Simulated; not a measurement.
**CH3F3SSi: single-point calculation**

CH3F3SSi, multiplicity 7, SMILES FC(F)(F)S[SiH3], computed with UKS B97M-V/def2-TZVP.

Some settings of this run were made unusual or wrong on purpose. The geometry comes from this level: PBE0-D4/def2-TZVP. Figures and captions count atoms from 1; the log counts them from 0 in places.

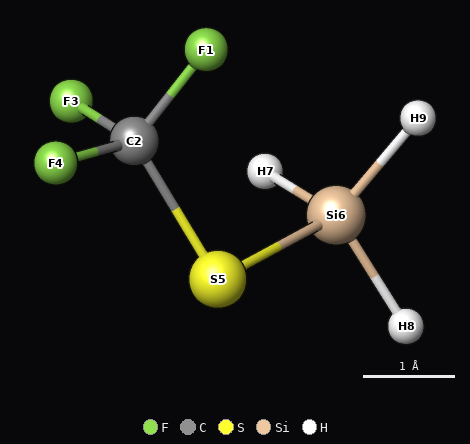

**Figure 1.** The input geometry (ball-and-stick view, seen at a tilt; atoms are numbered from 1 in the order of the input). Bond lengths as drawn: C–F 1.33 to 1.34 Å, C–S 1.81 Å, H–Si 1.48 Å and S–Si 2.15 Å.

Input file:
```yaml
crystal:
  periodic: [false, false, false]
  atoms:
    - {symbol: F, position_ang: [1.827293, -0.470297, 0.518638]}
    - {symbol: C, position_ang: [1.301573, -0.342114, -0.701996]}
    - {symbol: F, position_ang: [0.751594, -1.518043, -1.013057]}
    - {symbol: F, position_ang: [2.298045, -0.119672, -1.554481]}
    - {symbol: S, position_ang: [0.129957, 1.031283, -0.819077]}
    - {symbol: Si, position_ang: [-1.307702, 0.414547, 0.659461]}
    - {symbol: H, position_ang: [-1.907276, -0.891237, 0.300312]}
    - {symbol: H, position_ang: [-2.313749, 1.499543, 0.588675]}
    - {symbol: H, position_ang: [-0.691134, 0.349891, 2.004525]}
basis:
  gaussian: {orbitals: def2-TZVP}
magnetization: {spin_polarized: true, initial_magnetization: 6}
hamiltonian: {xc: {name: B97M-V}}
output: {forces: true}
```

Launch command:
```bash
dft run in.yaml --threads 4 --pin off --events-out ev --progress --plain --max-ram 10444MiB
```

The program's output:
```
Functional definition: B97M-V
  name "B97M-V"
  cite "Mardirossian & Head-Gordon, J. Chem. Phys. 142, 074111 (2015) doi:10.1063/1.4907719"
  cite "Becke, J. Chem. Phys. 107, 8554 (1997) doi:10.1063/1.475007"
  cite "Vydrov & Van Voorhis, J. Chem. Phys. 133, 244103 (2010) doi:10.1063/1.3521275"
  # Of w^i u^j: cxij and so on, Table III.
  parameter cx00 = 1.000
  parameter cx01 = 1.308
  parameter cx02 = 1.901
  parameter cx10 = 0.416
  parameter cx11 = 3.070
  parameter css00 = 1.000
  parameter css02 = -1.855
  parameter css10 = -5.668
  parameter css32 = -20.497
  parameter css42 = -20.364
  parameter cos00 = 1.000
  parameter cos01 = 1.573
  parameter cos03 = -6.298
  parameter cos10 = 2.535
  parameter cos32 = -6.427
  parameter b = 6.0
  parameter c = 0.01
  gx(w, u) = cx00 + cx01*u + cx02*u^2 + (cx10 + cx11*u)*w
  gss(w, u) = css00 + css02*u^2 + css10*w + (css32*w^3 + css42*w^4)*u^2
  gos(w, u) = cos00 + cos01*u + cos03*u^3 + cos10*w + cos32*w^3*u^2
  exchange = spin_sum(e_x_unif_s*gx(b97_w, b97_u_x))
  correlation = spin_sum(e_c_pw_mod_same_spin*gss(b97_w, b97_u_same))
      + integral(e_c_pw_mod_opposite_spin*gos(b97_w_opposite, b97_u_opposite)) + vv10(b, c)
1293 factors; their error is unknown
mean field evaluation 1: about -27917.4906 eV, gradient 3.2e1 eV
mean field evaluation 2: about -27834.2480 eV, gradient 1.0e2 eV
mean field evaluation 4: about -27923.7757 eV, gradient 1.7e1 eV
mean field evaluation 8: about -27925.8006 eV, gradient 6.0e0 eV
mean field evaluation 16: about -27926.1614 eV, gradient 9.0e-1 eV
mean field evaluation 32: about -27926.1869 eV, gradient 8.0e-6 eV
mean field evaluation 64: about -27926.1824 eV, gradient 3.8e-2 eV
mean field evaluation 96: about -27925.5826 eV, gradient 3.1e0 eV
mean field evaluation 128: about -27926.0937 eV, gradient 2.4e-1 eV
mean field evaluation 160: about -27926.1411 eV, gradient 2.6e-6 eV
mean field -27926.18692539 eV, -1026.2684404586 hartree, gradient 8.0e-6 eV, S^2 12.007361; 10 other end points of the search recorded, 0 dependent functions left out
the calculation of the forces begins
reference -27926.18698833 eV, -1026.2684427717 hartree; 36, 30 occupied and 180, 186 virtual orbitals, 1293 factors
Total energy: -27926.18698833 eV, -1026.2684427717 hartree
Atom 0 at     1.827293    -0.470297     0.518638 Å, force     0.387404     0.394463     0.316368 eV/Å
Atom 1 at     1.301573    -0.342114    -0.701996 Å, force     3.377361    -3.828711     0.244854 eV/Å
Atom 2 at     0.751594    -1.518043    -1.013057 Å, force    -0.203294    -0.477189    -0.599939 eV/Å
Atom 3 at     2.298045    -0.119672    -1.554481 Å, force     1.096439    -0.272321    -0.637480 eV/Å
Atom 4 at     0.129957     1.031283    -0.819077 Å, force    -0.338517     4.900349    -2.819367 eV/Å
Atom 5 at    -1.307702     0.414547     0.659461 Å, force     0.197480    -5.199631     2.631198 eV/Å
Atom 6 at    -1.907276    -0.891237     0.300312 Å, force    -0.392191    -0.637143    -0.331217 eV/Å
Atom 7 at    -2.313749     1.499543     0.588675 Å, force    -3.916534     4.246023     0.665970 eV/Å
Atom 8 at    -0.691134     0.349891     2.004525 Å, force    -0.208147     0.874161     0.529614 eV/Å
Dipole moment:     0.021641     0.378192    -0.213973 e Å
```

Outcome:

| quantity | value |
| --- | --- |
| outcome | converged |
| total energy | −27926.1870 eV |
| ⟨S²⟩ | 12.007 |
| SCF solution under orbital rotations | stable |
| largest force (length of the vector) | 5.831 eV/Å |
| dipole moment | 2.09 D |
| hardware | 4 threads of Intel Xeon @ 2.60GHz, 23 GiB of memory available, shared host |
| wall time | 75 s (CPU time 4.7 min) |
| peak memory | 0.96 GiB |

This input holds a deliberate fault: spin. The run converged all the same; its numbers are those of the faulty input and shouldn't be used.
